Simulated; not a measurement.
# Geometry relaxation of GaN (part 1 of 3)

- system: GaN (P1, 8 atoms in the cell)
- method: DFT r2SCAN, scalar-relativistic, plane waves, PAW, no spin polarisation

The structure derives from an entry of the Crystallography Open Database. It belongs to a series of runs on one base structure; here: a zone-boundary wave of random shape, sigma 0.4 A; relaxed back. Figures and captions count atoms from 1; the log counts them from 0 in places.

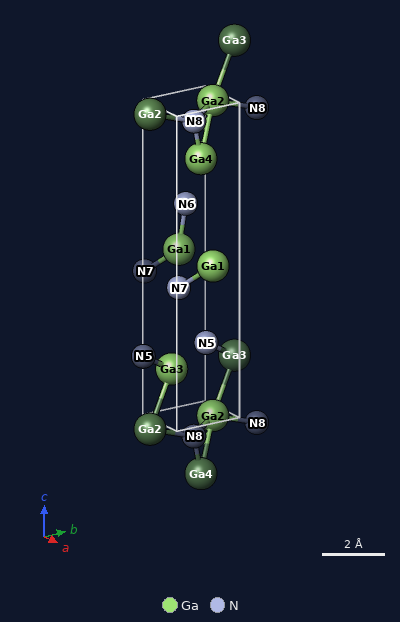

Fig. 1: The starting structure (ball-and-stick view of the cell of the calculation, seen slightly off an axis; neighbours outside the cell are drawn fainter; atoms are numbered from 1 in the order of the input). An atom can appear more than once, as a periodic image.

## Results in brief

```json
{"quantity": "outcome", "value": "converged"}
{"quantity": "space group (tolerance 0.01 Å)", "value": "P1 (1) → P6₃mc (186)"}
{"quantity": "electrons treated", "value": "72"}
{"quantity": "free energy", "value": "−16705.5487 eV"}
{"quantity": "Fermi energy", "value": "10.662 eV"}
{"quantity": "gap on the k-point mesh", "value": "2.35 eV"}
{"quantity": "pressure", "value": "0.00 GPa"}
{"quantity": "final volume", "value": "90.97 Å³"}
{"quantity": "largest force (length of the vector) at the end", "value": "0.001 eV/Å"}
{"quantity": "final cell", "value": "a = 3.183 Å, b = 3.183 Å, c = 10.367 Å, α = 90.00°, β = 90.00°, γ = 120.00°"}
{"quantity": "hardware", "value": "1 thread of Intel Xeon (Granite Rapids), 192 GiB of memory available, shared host"}
{"quantity": "wall time", "value": "12 min"}
{"quantity": "peak memory", "value": "0.91 GiB"}
```

## Notes

The program warns: the SCF threshold is looser than advised for the printed stress.

## Input file
```yaml
crystal:
  lattice:
    - [3.1830984324, 0.0, 0.0]
    - [-1.5915492162, 2.7566441052, 0.0]
    - [0.0, 0.0, 10.3671924713]
  atoms:
    - { symbol: Ga, position: [0.0747542592, 0.5371637754, 0.5053844937] }
    - { symbol: Ga, position: [0.5919124075, 0.7961695579, 0.9937256107] }
    - { symbol: Ga, position: [0.5734153802, 0.1512484555, 0.1687500422] }
    - { symbol: Ga, position: [0.7599179531, 0.5154182112, 0.8303600622] }
    - { symbol: "N", position: [0.5391617435, 0.7180748534, 0.2258737955] }
    - { symbol: "N", position: [0.1275049231, 0.6152584799, 0.6500161001] }
    - { symbol: "N", position: [0.5525826107, 0.2743940566, 0.4202625292] }
    - { symbol: "N", position: [0.7807507227, 0.39227261, 0.9556273664] }
basis:
  ecutwfc: 500
kpoints:
  mp_grid: { grid: [12, 12, 2] }
hamiltonian:
  xc: r2scan
scf:
  occupations: { method: gaussian, width: 0.05 }
output:
  forces: true
  stress: true
  eigenvalues: true
relax:
  adjacent_minimum: "off"
  f_tol: 0.01
  max_steps: 80
```

Command:
```bash
dft run input.yaml --threads 1 --pin off --max-ram 2560MiB --backend cpu --events-out ev --progress --plain --runs-dir out
```

## Output
```
Warning: output.stress: scf.convergence.dr2_threshold = 1e-7 eV (the SCF's general default) is looser than the 8e-10 eV advised for a printed stress (1e-10 eV for each atom of the cell: 8). What an SCF threshold leaves in a stress goes as its square root, and in the free energy as the threshold itself, and one threshold admits the most on a small cell: of the crystals measured, under no hybrid functional and no lock of the moments, on runs that ended without the residual-converged pass, on stresses that held no estimate of that error, the worst erred by over 100 MPa in a component at 1e-7 eV an atom and by under 5 at 1e-10. Every solve of this run answers to scf.convergence.dr2_threshold, and the tensor of one is reported: a single SCF on the reported geometry and on this run's grids (its basis.xc_grid and basis.ecutrho_ratio typed), with scf.convergence.dr2_threshold at 8e-10 eV or tighter, prints it and tightens no other solve. Else set scf.convergence.dr2_threshold to 8e-10 eV or tighter. The threshold is an SCF's pass mark: one that does not reach it within its budget of iterations ends unconverged, or closes short of it on a stop that the run arms, and scf.convergence.dr2_threshold's page says what that costs each kind of run
Engine: dft, x86_64-unknown-linux-gnu
Pseudopotentials: kind: paw
Pseudopotential: Ga, paw, valence charge 13, recommended cutoff 500 eV (meta_gga), Ga.paw
Pseudopotential: N, paw, valence charge 5, recommended cutoff 500 eV (meta_gga), N.paw
Functional definition: r2SCAN
  parameter k0 = 0.174
  parameter k1 = 0.065
  parameter a1 = 4.9479
  exchange = r2scan_x(k0 = k0, k1 = k1, a1 = a1)
  correlation = r2scan_c
Crystal: 8 atoms, lattice volume = 90.969 Å³
Basis set: ecut = 500 eV, 2311 PW (Γ), exchange–correlation on 96×96×320 points (64 copies of the dense FFT grid, shifted against one another)
Bands: 44, of which v1, the nominal top of the filled ones, is band 36 counted from 1 (35 counted from 0)
Symmetry: 1 space group operations
Space group: P1 (ITA 1), of the structure as read, at distance tolerance 4.5e-5 Å
k-points: 148 of 288 (time reversal used)
Non-local potential: Ga, projectors of the file, l = 0: 2, l = 1: 2, l = 2: 3, l = 3: 1
Non-local potential: N, projectors of the file, l = 0: 2, l = 1: 2, l = 2: 1
PAW form: soft (Blöchl's): semilocal exchange-correlation on the pseudo side does not see the compensation charge
PAW frozen core: Ga, regenerated for the run's functional (the file was generated under x = pbe(κ = 0.804, μ = 0.2195149727645171), c = pbe(β = 0.06672455060314922))
PAW frozen core: N, regenerated for the run's functional (the file was generated under x = pbe(κ = 0.804, μ = 0.2195149727645171), c = pbe(β = 0.06672455060314922))
PAW one-centre angular grid: Ga, 590 points (default); XC on 160 Gauss nodes
PAW one-centre angular grid: N, 302 points (default); XC on 160 Gauss nodes
Initial density: superposition of atomic densities (neutral atoms: chi_scale 0, normalization atom), corrected by the library's trained network
Initial wavefunctions: pseudopotential atomic-orbital guess
Functional: x = r2scan, c = r2scan; τ floored in thin density (d = 2e-4 eV/Å³)
SCF iter   1: F=—  HF=-16678.481786 eV  |F-HF|=—  |Δ(HF+E_count)|=         —  Δρ=2.31e-2  dr2=1.18e0  dr2_τ=7.14e-1  ethr=1.77e-3  ⟨swp⟩=6.2  Hψ=28260  notcnv=0  defer=87
preconditioner: auto → Kerker (q_TF=auto, 2.624 Å⁻¹)  [metal: Δε(μ)=0.005 eV  Ē_g=16.762 eV  σ=0.050 eV  W_gap=0.06  n_scr=38 (ndim 8)  ℏωp=33.0 eV  f_vac=0.005  D(μ)=4.29/eV (n_scr^D=50)]
SCF iter   2: F=—  HF=-16678.574862 eV  |F-HF|=—  |Δ(HF+E_count)|=   9.31e-2  Δρ=1.55e-2  dr2=2.57e-1  dr2_τ=3.83e-2  ethr=1.64e-3  ⟨swp⟩=2.0  Hψ=8511  notcnv=0  defer=320
SCF iter   3: F=—  HF=-16678.566047 eV  |F-HF|=—  |Δ(HF+E_count)|=   8.81e-3  Δρ=9.94e-3  dr2=2.58e-1  dr2_τ=1.42e-2  ethr=3.57e-4  ⟨swp⟩=2.0  Hψ=7755  notcnv=0  defer=320
SCF iter   4: F=—  HF=-16678.555631 eV  |F-HF|=—  |Δ(HF+E_count)|=   1.04e-2  Δρ=3.14e-3  dr2=2.57e-2  dr2_τ=1.25e-3  ethr=3.57e-4  ⟨swp⟩=2.0  Hψ=7024  notcnv=0  defer=320
SCF iter   5: F=—  HF=-16678.554721 eV  |F-HF|=—  |Δ(HF+E_count)|=   9.10e-4  Δρ=1.89e-3  dr2=8.86e-3  dr2_τ=2.22e-4  ethr=3.58e-5  ⟨swp⟩=1.0  Hψ=6213  notcnv=0  defer=319
SCF iter   6: F=—  HF=-16678.554767 eV  |F-HF|=—  |Δ(HF+E_count)|=   4.60e-5  Δρ=1.28e-3  dr2=8.06e-3  dr2_τ=1.97e-4  ethr=1.23e-5  ⟨swp⟩=2.5  Hψ=9440  notcnv=0  defer=319
SCF iter   7: F=—  HF=-16678.554377 eV  |F-HF|=—  |Δ(HF+E_count)|=   3.90e-4  Δρ=5.19e-4  dr2=9.28e-4  dr2_τ=2.75e-5  ethr=1.12e-5  ⟨swp⟩=1.0  Hψ=6240  notcnv=0  defer=319
SCF iter   8: F=—  HF=-16678.554340 eV  |F-HF|=—  |Δ(HF+E_count)|=   3.64e-5  Δρ=2.68e-4  dr2=2.79e-4  dr2_τ=7.72e-6  ethr=1.29e-6  ⟨swp⟩=1.0  Hψ=6606  notcnv=0  defer=319
SCF iter   9: F=—  HF=-16678.554337 eV  |F-HF|=—  |Δ(HF+E_count)|=   2.90e-6  Δρ=1.77e-4  dr2=1.22e-4  dr2_τ=3.28e-6  ethr=3.87e-7  ⟨swp⟩=1.0  Hψ=6188  notcnv=0  defer=319
SCF iter  10: F=—  HF=-16678.554335 eV  |F-HF|=—  |Δ(HF+E_count)|=   2.65e-6  Δρ=7.09e-5  dr2=2.08e-5  dr2_τ=4.11e-7  ethr=1.70e-7  ⟨swp⟩=1.0  Hψ=6199  notcnv=0  defer=319
SCF iter  11: F=—  HF=-16678.554333 eV  |F-HF|=—  |Δ(HF+E_count)|=   2.01e-6  Δρ=3.75e-5  dr2=6.71e-6  dr2_τ=1.38e-7  ethr=2.89e-8  ⟨swp⟩=2.0  Hψ=11386  notcnv=0  defer=319
SCF iter  12: F=—  HF=-16678.554333 eV  |F-HF|=—  |Δ(HF+E_count)|=   3.05e-7  Δρ=3.80e-5  dr2=4.87e-6  dr2_τ=1.94e-7  ethr=3.47e-9  ⟨swp⟩=10.0  Hψ=29624  notcnv=0
SCF iter  13: F=-16678.554331 eV  HF=-16678.554333 eV  |F-HF|=1.96e-6  |Δ(HF+E_count)|=   1.13e-7  Δρ=2.92e-5  dr2=2.16e-6  dr2_τ=1.31e-7  ethr=3.47e-9  ⟨swp⟩=4.0  Hψ=22893  notcnv=0
SCF 1 converged in 13 iterations: F = -16678.554331 eV  dr2 = 2.16e-6
  greatest PAW one-centre occupation: 0.995 electrons in one spin orbital (limit 2), on the Ga atom at site 2 (counted from 0), in its partial waves of l = 2
relax step   1: F+E_penalty+E_count = -16678.55433095 eV  Δ(F+E_penalty+E_count) = +0.000e0 eV  max|allowed force component| = 4.191e1 eV/Å  Δτ_max = 0.0000 Å  (13 SCF iters, dr2 threshold 2.50e-6 eV, accepted)
Initial density: handed on by an earlier stage of this run
Initial wavefunctions: those handed on with the density
SCF iter   1: F=—  HF=-16689.075157 eV  |F-HF|=—  |Δ(HF+E_count)|=         —  Δρ=4.88e-2  dr2=7.01e0  dr2_τ=1.06e0  ethr=3.10e-3  ⟨swp⟩=3.5  Hψ=18999  notcnv=0  defer=84
preconditioner: auto → Kerker (q_TF=auto, 2.624 Å⁻¹)  [metal: Δε(μ)=0.016 eV  Ē_g=16.691 eV  σ=0.050 eV  W_gap=0.17  n_scr=38 (ndim 8)  ℏωp=33.0 eV  f_vac=0.001  D(μ)=0.95/eV (n_scr^D=4)]
SCF iter   2: F=—  HF=-16688.926559 eV  |F-HF|=—  |Δ(HF+E_count)|=   1.49e-1  Δρ=1.92e-2  dr2=4.92e-1  dr2_τ=7.94e-2  ethr=3.10e-3  ⟨swp⟩=2.4  Hψ=9448  notcnv=0  defer=371
SCF iter   3: F=—  HF=-16688.888659 eV  |F-HF|=—  |Δ(HF+E_count)|=   3.79e-2  Δρ=8.85e-3  dr2=4.68e-1  dr2_τ=1.03e-2  ethr=6.84e-4  ⟨swp⟩=2.0  Hψ=8704  notcnv=0  defer=364
SCF iter   4: F=—  HF=-16688.863017 eV  |F-HF|=—  |Δ(HF+E_count)|=   2.56e-2  Δρ=3.69e-3  dr2=4.27e-2  dr2_τ=1.74e-3  ethr=6.50e-4  ⟨swp⟩=2.0  Hψ=6936  notcnv=0  defer=364
SCF iter   5: F=—  HF=-16688.861788 eV  |F-HF|=—  |Δ(HF+E_count)|=   1.23e-3  Δρ=3.58e-3  dr2=4.55e-2  dr2_τ=1.81e-3  ethr=5.92e-5  ⟨swp⟩=2.3  Hψ=9850  notcnv=0  defer=362
SCF iter   6: F=—  HF=-16688.859911 eV  |F-HF|=—  |Δ(HF+E_count)|=   1.88e-3  Δρ=1.80e-3  dr2=1.13e-2  dr2_τ=4.80e-4  ethr=5.92e-5  ⟨swp⟩=1.2  Hψ=6266  notcnv=0  defer=361
SCF iter   7: F=—  HF=-16688.859265 eV  |F-HF|=—  |Δ(HF+E_count)|=   6.46e-4  Δρ=6.34e-4  dr2=4.59e-4  dr2_τ=2.90e-5  ethr=1.57e-5  ⟨swp⟩=1.0  Hψ=6272  notcnv=0  defer=361
SCF iter   8: F=—  HF=-16688.859318 eV  |F-HF|=—  |Δ(HF+E_count)|=   5.27e-5  Δρ=2.57e-4  dr2=9.60e-5  dr2_τ=2.18e-6  ethr=1.39e-7  ⟨swp⟩=9.5  Hψ=34814  notcnv=0
SCF iter   9: F=—  HF=-16688.859336 eV  |F-HF|=—  |Δ(HF+E_count)|=   1.78e-5  Δρ=1.66e-4  dr2=7.11e-5  dr2_τ=2.94e-6  ethr=1.33e-7  ⟨swp⟩=6.1  Hψ=27836  notcnv=0
SCF iter  10: F=-16688.859329 eV  HF=-16688.859331 eV  |F-HF|=1.57e-6  |Δ(HF+E_count)|=   4.83e-6  Δρ=4.80e-5  dr2=4.04e-6  dr2_τ=1.51e-7  ethr=9.87e-8  ⟨swp⟩=6.0  Hψ=26002  notcnv=0
SCF 2 converged in 10 iterations: F = -16688.859329 eV  dr2 = 4.04e-6
relax step   2: F+E_penalty+E_count = -16688.85932914 eV  Δ(F+E_penalty+E_count) = -1.030e1 eV  max|allowed force component| = 1.924e1 eV/Å  Δτ_max = 0.1982 Å  (10 SCF iters, dr2 threshold 1.00e-4 eV, accepted)
SCF iter   1: F=—  HF=-16694.093701 eV  |F-HF|=—  |Δ(HF+E_count)|=         —  Δρ=4.25e-2  dr2=4.73e0  dr2_τ=1.12e0  ethr=3.10e-3  ⟨swp⟩=4.6  Hψ=19672  notcnv=0  defer=101
preconditioner: auto → Resta (q_TF=auto, 2.624 Å⁻¹)  ε∞=4.9  [insulator: Δε(μ)=0.125 eV  Ē_g=16.737 eV  σ=0.050 eV  W_gap=0.92  n_scr=38 (ndim 8)  ℏωp=33.0 eV  f_vac=0.002  D(μ)=0.03/eV (n_scr^D=0)  ε∞_Penn≈4.9]
SCF iter   2: F=—  HF=-16694.317346 eV  |F-HF|=—  |Δ(HF+E_count)|=   2.24e-1  Δρ=3.68e-2  dr2=4.81e0  dr2_τ=2.26e-1  ethr=3.10e-3  ⟨swp⟩=3.6  Hψ=12351  notcnv=0  defer=412
SCF iter   3: F=—  HF=-16694.088291 eV  |F-HF|=—  |Δ(HF+E_count)|=   2.29e-1  Δρ=1.46e-2  dr2=3.47e-1  dr2_τ=1.21e-2  ethr=3.10e-3  ⟨swp⟩=2.1  Hψ=8472  notcnv=0  defer=394
SCF iter   4: F=—  HF=-16694.063376 eV  |F-HF|=—  |Δ(HF+E_count)|=   2.49e-2  Δρ=5.82e-3  dr2=1.88e-2  dr2_τ=3.15e-3  ethr=4.82e-4  ⟨swp⟩=2.0  Hψ=8263  notcnv=0  defer=395
SCF iter   5: F=—  HF=-16694.065020 eV  |F-HF|=—  |Δ(HF+E_count)|=   1.64e-3  Δρ=1.90e-3  dr2=7.73e-3  dr2_τ=1.25e-4  ethr=2.61e-5  ⟨swp⟩=2.0  Hψ=11157  notcnv=0  defer=397
SCF iter   6: F=—  HF=-16694.065516 eV  |F-HF|=—  |Δ(HF+E_count)|=   4.95e-4  Δρ=7.60e-4  dr2=8.09e-4  dr2_τ=2.28e-5  ethr=1.07e-5  ⟨swp⟩=1.1  Hψ=6125  notcnv=0  defer=397
SCF iter   7: F=—  HF=-16694.065622 eV  |F-HF|=—  |Δ(HF+E_count)|=   1.07e-4  Δρ=4.37e-4  dr2=5.22e-4  dr2_τ=2.31e-5  ethr=1.12e-6  ⟨swp⟩=2.0  Hψ=10483  notcnv=0  defer=397
SCF iter   8: F=—  HF=-16694.065597 eV  |F-HF|=—  |Δ(HF+E_count)|=   2.51e-5  Δρ=1.58e-4  dr2=9.88e-5  dr2_τ=2.41e-6  ethr=1.39e-7  ⟨swp⟩=9.7  Hψ=30216  notcnv=0
SCF iter   9: F=-16694.065594 eV  HF=-16694.065597 eV  |F-HF|=2.62e-6  |Δ(HF+E_count)|=   3.00e-7  Δρ=5.04e-5  dr2=4.39e-6  dr2_τ=1.84e-7  ethr=1.37e-7  ⟨swp⟩=6.0  Hψ=25267  notcnv=0
SCF 3 converged in 9 iterations: F = -16694.065594 eV  dr2 = 4.39e-6
relax step   3: F+E_penalty+E_count = -16694.06559447 eV  Δ(F+E_penalty+E_count) = -5.206e0 eV  max|allowed force component| = 7.915e0 eV/Å  Δτ_max = 0.1947 Å  (9 SCF iters, dr2 threshold 1.00e-4 eV, accepted)
iter 1 solved again at ethr=2.76e-3 eV; its pass at ethr=3.10e-3 eV (dr2=1.99e0 eV) is discarded
```
